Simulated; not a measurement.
**Geometry relaxation, with input and output: Ca4Al6O13 (part 1 of 3)**

System: Ca4Al6O13 (I-43m, 23 atoms in the cell).
Method: DFT, PBE, plane-wave PAW, default files, scalar-relativistic, no spin polarisation.

The structure derives from an entry of the Crystallography Open Database. It belongs to a series of runs on one base structure; here: ions relaxed at fixed cell. Figures and captions count atoms from 1; the log counts them from 0 in places.

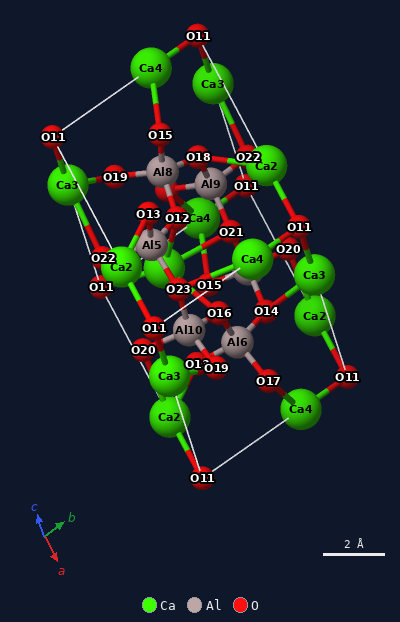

Figure 1. The input geometry (ball-and-stick view of the cell of the calculation, seen at an oblique angle; atoms are numbered from 1 in the order of the input).

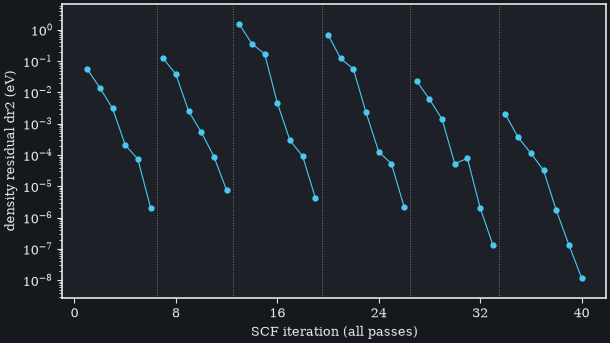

Figure 2. Convergence of the self-consistent field: density residual dr2 against the SCF iteration. The dotted lines part the SCF passes of the relaxation: geometry steps, rejected trials and re-solves on a re-selected basis. The 6 passes take 6 to 7 iterations each, 40 in all.

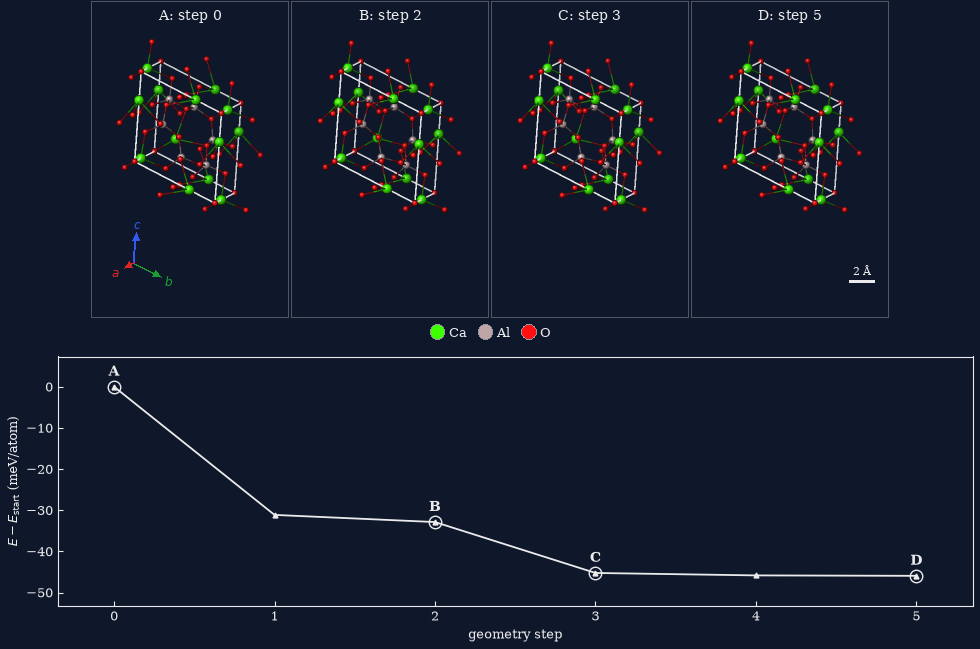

Figure 3. Frames of the relaxation (ball-and-stick view of the cell of the calculation, with bonded neighbours outside it, seen slightly off an axis) above the curves, on which the letters mark them (the first geometry is step 0 here and step 1 in the log).

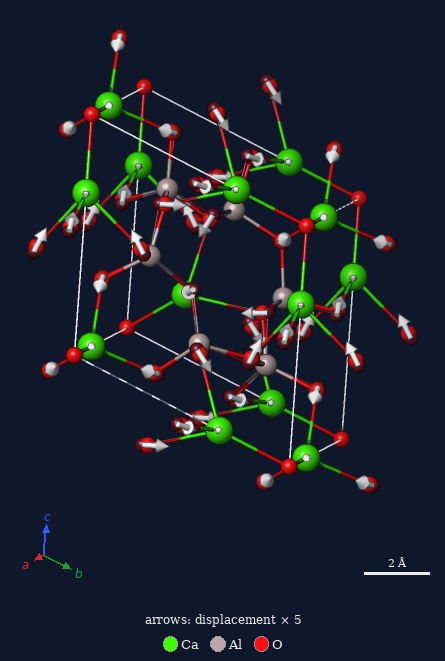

Figure 4. Start (faint) and end (solid) with the displacements as white arrows, magnified 5 times (ball-and-stick view of the cell of the calculation, with bonded neighbours outside it, seen slightly off an axis). The largest moves, 0.18 Å, are those of 12 atoms (O12, O13, O14, O15 and others). By element the largest moves are O 0.18 Å, Ca 0.04 Å. Al stays in place. The cell stays as it was. Among the contacts that change: Ca1–O12 2.649 → 2.456 Å, Ca1–O11 2.455 → 2.497 Å, Al10–O16 1.750 → 1.767 Å. Among the angles that change: O14–Al7–O15 108.8° → 119.1°, Ca2–O13–Al5 100.2° → 106.4°, O14–Al7–O20 109.8° → 104.9°. The space group stays I-43m (No. 217). Over 5 geometry steps the energy falls by 45.9 meV per atom. Largest force component: 0.71 eV/Å at the start, 0.00077 eV/Å at the end. (Atoms are counted from 1 in the order of the input.)

The input and output of the run follow.

### Input file
```yaml
crystal:
  lattice:
    - [-4.43, 4.43, 4.43]
    - [4.43, -4.43, 4.43]
    - [4.43, 4.43, -4.43]
  atoms:
    - { symbol: Ca, position: [0.32, 0.32, 0.32] }
    - { symbol: Ca, position: [0.68, 0.0, 0.0] }
    - { symbol: Ca, position: [0.0, 0.0, 0.68] }
    - { symbol: Ca, position: [0.0, 0.68, 0.0] }
    - { symbol: Al, position: [0.5, 0.25, 0.75] }
    - { symbol: Al, position: [0.75, 0.5, 0.25] }
    - { symbol: Al, position: [0.5, 0.75, 0.25] }
    - { symbol: Al, position: [0.25, 0.5, 0.75] }
    - { symbol: Al, position: [0.25, 0.75, 0.5] }
    - { symbol: Al, position: [0.75, 0.25, 0.5] }
    - { symbol: O, position: [0.0, 0.0, 0.0] }
    - { symbol: O, position: [0.452, 0.452, 0.73] }
    - { symbol: O, position: [0.548, 0.278, 0.0] }
    - { symbol: O, position: [0.722, 0.722, 0.27] }
    - { symbol: O, position: [0.278, 0.548, 0.0] }
    - { symbol: O, position: [0.73, 0.452, 0.452] }
    - { symbol: O, position: [0.0, 0.548, 0.278] }
    - { symbol: O, position: [0.27, 0.722, 0.722] }
    - { symbol: O, position: [0.0, 0.278, 0.548] }
    - { symbol: O, position: [0.548, 0.0, 0.278] }
    - { symbol: O, position: [0.452, 0.73, 0.452] }
    - { symbol: O, position: [0.278, 0.0, 0.548] }
    - { symbol: O, position: [0.722, 0.27, 0.722] }
kpoints:
  mp_grid: { grid: [4, 4, 4] }
scf:
  occupations: { method: fermi_dirac, width: 0.01 }
hamiltonian:
  xc: pbe
  pseudopotentials: { kind: paw }
output:
  forces: true
  stress: true
  populations: true
  efg:
    quadrupole_moments_barn: { Ca: -0.0408, Al: 0.1466, O: -0.02558 }
    contact_densities: true
relax:
  f_tol: 0.02
  max_steps: 60
```

Launch command:
```bash
dft run input.yaml --threads 4 --pin off --max-ram 8192MiB --backend cpu --events-out ev --progress --plain --runs-dir out
```

### What the program printed
```
Warning: output.stress: scf.convergence.dr2_threshold = 1e-7 eV (the SCF's general default) is looser than the 2.3e-9 eV advised for a printed stress (1e-10 eV for each atom of the cell: 23). What an SCF threshold leaves in a stress goes as its square root, and in the free energy as the threshold itself, and one threshold admits the most on a small cell: of the crystals measured, under no hybrid functional and no lock of the moments, on runs that ended without the residual-converged pass, on stresses that held no estimate of that error, the worst erred by over 100 MPa in a component at 1e-7 eV an atom and by under 5 at 1e-10. Every solve of this run answers to scf.convergence.dr2_threshold, and the tensor of one is reported: a single SCF on the reported geometry and on this run's grids (its basis.xc_grid and basis.ecutrho_ratio typed), with scf.convergence.dr2_threshold at 2.3e-9 eV or tighter, prints it and tightens no other solve. Else set scf.convergence.dr2_threshold to 2.3e-9 eV or tighter. The threshold is an SCF's pass mark: one that does not reach it within its budget of iterations ends unconverged, or closes short of it on a stop that the run arms, and scf.convergence.dr2_threshold's page says what that costs each kind of run
Engine: dft, aarch64-unknown-linux-gnu
Pseudopotentials: kind: paw
Pseudopotential: Ca, paw, valence charge 10, recommended cutoff 420 eV (normal), Ca.paw
Pseudopotential: Al, paw, valence charge 3, recommended cutoff 420 eV (normal), Al.paw
Pseudopotential: O, paw, valence charge 6, recommended cutoff 420 eV (normal), O.paw
Functional definition: PBE
  parameter kappa = 0.804
  parameter beta = 0.06672455060314922
  exchange = pbe_x(kappa = kappa, mu = beta*pi^2/3)
  correlation = pbe_c(beta = beta)
Crystal: 23 atoms, lattice volume = 347.753 Å³
Basis set: ecut = 420 eV, 6819 PW (Γ), exchange–correlation on 108×108×108 points (8 copies of the dense FFT grid, shifted against one another)
Bands: 91, of which v1, the nominal top of the filled ones, is band 68 counted from 1 (67 counted from 0)
Symmetry: 24 space group operations
Space group: I-43m (ITA 217), of the structure as read, at distance tolerance 7.0e-5 Å
k-points: 8 of 64 (time reversal used)
Non-local potential: Ca, projectors of the file, l = 0: 3, l = 1: 2, l = 2: 2
Non-local potential: Al, projectors of the file, l = 0: 2, l = 1: 2, l = 2: 1
Non-local potential: O, projectors of the file, l = 0: 2, l = 1: 2, l = 2: 1
PAW form: soft (Blöchl's): semilocal exchange-correlation on the pseudo side does not see the compensation charge
PAW one-centre angular grid: Ca, 110 points (default); XC on 64 Gauss nodes
PAW one-centre angular grid: Al, 110 points (default); XC on 64 Gauss nodes
PAW one-centre angular grid: O, 110 points (default); XC on 64 Gauss nodes
Initial density: superposition of atomic densities (neutral atoms: chi_scale 0, normalization atom), corrected by the library's trained network
Initial wavefunctions: pseudopotential atomic-orbital guess
Functional: x = pbe(κ = 0.804, μ = 0.2195149727645171), c = pbe(β = 0.06672455060314922)
SCF iter   1: F=—  HF=-17901.860592 eV  |F-HF|=—  |Δ(HF+E_count)|=         —  Δρ=3.37e-3  dr2=5.61e-2  ethr=1.77e-3  ⟨swp⟩=8.0  Hψ=3539  notcnv=0  defer=42
preconditioner: auto → Resta (q_TF=auto, 2.333 Å⁻¹)  ε∞=3.5  [insulator: Δε(μ)=3.453 eV  Ē_g=14.180 eV  σ=0.010 eV  W_gap=1.00  n_scr=78 (ndim 8)  ℏωp=22.5 eV  f_vac=0.064  D(μ)=0.00/eV (n_scr^D=0)  ε∞_Penn≈3.5]
SCF iter   2: F=—  HF=-17901.853870 eV  |F-HF|=—  |Δ(HF+E_count)|=   6.72e-3  Δρ=2.35e-3  dr2=1.41e-2  ethr=4.13e-5  ⟨swp⟩=2.1  Hψ=1220  notcnv=0  defer=125
SCF iter   3: F=—  HF=-17901.851895 eV  |F-HF|=—  |Δ(HF+E_count)|=   1.97e-3  Δρ=6.73e-4  dr2=3.13e-3  ethr=1.03e-5  ⟨swp⟩=2.0  Hψ=982  notcnv=0  defer=125
SCF iter   4: F=—  HF=-17901.851644 eV  |F-HF|=—  |Δ(HF+E_count)|=   2.52e-4  Δρ=2.03e-4  dr2=2.12e-4  ethr=2.30e-6  ⟨swp⟩=2.0  Hψ=1110  notcnv=0  defer=125
SCF iter   5: F=—  HF=-17901.851669 eV  |F-HF|=—  |Δ(HF+E_count)|=   2.52e-5  Δρ=1.53e-4  dr2=7.39e-5  ethr=1.56e-7  ⟨swp⟩=2.0  Hψ=1051  notcnv=0  defer=125
SCF iter   6: F=-17901.851666 eV  HF=-17901.851663 eV  |F-HF|=2.52e-6  |Δ(HF+E_count)|=   5.67e-6  Δρ=2.27e-5  dr2=2.09e-6  ethr=7.35e-9  ⟨swp⟩=2.0  Hψ=2219  notcnv=0
SCF 1 converged in 6 iterations: F = -17901.851666 eV  dr2 = 2.09e-6
  greatest PAW one-centre occupation: 0.995 electrons in one spin orbital (limit 2), on the Ca atom at site 1 (counted from 0), in its partial waves of l = 0
relax step   1: F+E_penalty+E_count = -17901.85166563 eV  Δ(F+E_penalty+E_count) = +0.000e0 eV  max|allowed force component| = 7.070e-1 eV/Å  Δτ_max = 0.0000 Å  (6 SCF iters, dr2 threshold 1.00e-5 eV, accepted)
Initial density: handed on by an earlier stage of this run
Initial wavefunctions: those handed on with the density
iter 1 solved again at ethr=8.74e-5 eV; its pass at ethr=3.10e-3 eV (dr2=1.19e-1 eV) is discarded
SCF iter   1: F=—  HF=-17902.606510 eV  |F-HF|=—  |Δ(HF+E_count)|=         —  Δρ=4.98e-3  dr2=1.23e-1  ethr=8.74e-5  ⟨swp⟩=1.9  Hψ=2307  notcnv=0  defer=122
preconditioner: auto → Resta (q_TF=auto, 2.333 Å⁻¹)  ε∞=3.5  [insulator: Δε(μ)=3.442 eV  Ē_g=14.258 eV  σ=0.010 eV  W_gap=1.00  n_scr=78 (ndim 8)  ℏωp=22.5 eV  f_vac=0.064  D(μ)=0.00/eV (n_scr^D=0)  ε∞_Penn≈3.5]
SCF iter   2: F=—  HF=-17902.578545 eV  |F-HF|=—  |Δ(HF+E_count)|=   2.80e-2  Δρ=2.75e-3  dr2=3.82e-2  ethr=8.74e-5  ⟨swp⟩=2.4  Hψ=917  notcnv=0  defer=122
SCF iter   3: F=—  HF=-17902.568104 eV  |F-HF|=—  |Δ(HF+E_count)|=   1.04e-2  Δρ=9.21e-4  dr2=2.54e-3  ethr=2.81e-5  ⟨swp⟩=3.1  Hψ=1032  notcnv=0  defer=122
SCF iter   4: F=—  HF=-17902.567666 eV  |F-HF|=—  |Δ(HF+E_count)|=   4.38e-4  Δρ=3.98e-4  dr2=5.42e-4  ethr=1.87e-6  ⟨swp⟩=2.0  Hψ=1071  notcnv=0  defer=122
SCF iter   5: F=—  HF=-17902.567659 eV  |F-HF|=—  |Δ(HF+E_count)|=   6.91e-6  Δρ=1.66e-4  dr2=8.97e-5  ethr=3.99e-7  ⟨swp⟩=2.0  Hψ=926  notcnv=0  defer=122
SCF iter   6: F=-17902.567668 eV  HF=-17902.567661 eV  |F-HF|=6.65e-6  |Δ(HF+E_count)|=   1.79e-6  Δρ=3.92e-5  dr2=7.50e-6  ethr=2.30e-8  ⟨swp⟩=4.0  Hψ=2082  notcnv=0
SCF 2 converged in 6 iterations: F = -17902.567668 eV  dr2 = 7.50e-6
  greatest PAW one-centre occupation: 0.995 electrons in one spin orbital (limit 2), on the Ca atom at site 0 (counted from 0), in its partial waves of l = 0
relax step   2: F+E_penalty+E_count = -17902.56766792 eV  Δ(F+E_penalty+E_count) = -7.160e-1 eV  max|allowed force component| = 3.988e-1 eV/Å  Δτ_max = 0.0744 Å  (6 SCF iters, dr2 threshold 3.12e-5 eV, accepted)
iter 1 solved again at ethr=1.13e-3 eV; its pass at ethr=3.10e-3 eV (dr2=1.53e0 eV) is discarded
SCF iter   1: F=—  HF=-17903.078478 eV  |F-HF|=—  |Δ(HF+E_count)|=         —  Δρ=1.71e-2  dr2=1.53e0  ethr=1.13e-3  ⟨swp⟩=1.0  Hψ=3552  notcnv=0  defer=21
preconditioner: auto → Resta (q_TF=auto, 2.333 Å⁻¹)  ε∞=3.4  [insulator: Δε(μ)=1.970 eV  Ē_g=14.585 eV  σ=0.010 eV  W_gap=1.00  n_scr=78 (ndim 8)  ℏωp=22.5 eV  f_vac=0.099  D(μ)=0.00/eV (n_scr^D=0)  ε∞_Penn≈3.4]
SCF iter   2: F=—  HF=-17902.699969 eV  |F-HF|=—  |Δ(HF+E_count)|=   3.79e-1  Δρ=9.17e-3  dr2=3.58e-1  ethr=1.12e-3  ⟨swp⟩=2.2  Hψ=1155  notcnv=0  defer=23
SCF iter   3: F=—  HF=-17902.636900 eV  |F-HF|=—  |Δ(HF+E_count)|=   6.31e-2  Δρ=6.57e-3  dr2=1.72e-1  ethr=2.63e-4  ⟨swp⟩=2.1  Hψ=1204  notcnv=0  defer=141
SCF iter   4: F=—  HF=-17902.606665 eV  |F-HF|=—  |Δ(HF+E_count)|=   3.02e-2  Δρ=1.27e-3  dr2=4.66e-3  ethr=1.27e-4  ⟨swp⟩=2.2  Hψ=953  notcnv=0  defer=141
SCF iter   5: F=—  HF=-17902.607394 eV  |F-HF|=—  |Δ(HF+E_count)|=   7.29e-4  Δρ=3.24e-4  dr2=2.93e-4  ethr=3.43e-6  ⟨swp⟩=2.0  Hψ=1125  notcnv=0  defer=143
SCF iter   6: F=—  HF=-17902.607620 eV  |F-HF|=—  |Δ(HF+E_count)|=   2.27e-4  Δρ=1.76e-4  dr2=9.21e-5  ethr=2.15e-7  ⟨swp⟩=2.0  Hψ=992  notcnv=0  defer=143
SCF iter   7: F=-17902.607656 eV  HF=-17902.607650 eV  |F-HF|=6.17e-6  |Δ(HF+E_count)|=   2.98e-5  Δρ=3.56e-5  dr2=4.28e-6  ethr=7.31e-9  ⟨swp⟩=3.0  Hψ=2471  notcnv=0
SCF 3 converged in 7 iterations: F = -17902.607656 eV  dr2 = 4.28e-6
  greatest PAW one-centre occupation: 0.995 electrons in one spin orbital (limit 2), on the Ca atom at site 2 (counted from 0), in its partial waves of l = 0
relax step   3: F+E_penalty+E_count = -17902.60765632 eV  Δ(F+E_penalty+E_count) = -3.999e-2 eV  max|allowed force component| = 5.063e-1 eV/Å  Δτ_max = 0.1951 Å  (7 SCF iters, dr2 threshold 9.94e-6 eV, accepted)
iter 1 solved again at ethr=5.12e-4 eV; its pass at ethr=3.10e-3 eV (dr2=6.96e-1 eV) is discarded
```

Timing: the run behind this (23 atoms in its input) took 64 s on 4 threads of Arm Neoverse N1, with a peak memory of 1.1 GiB. The host was shared, so the time is rough. The program was a development build.
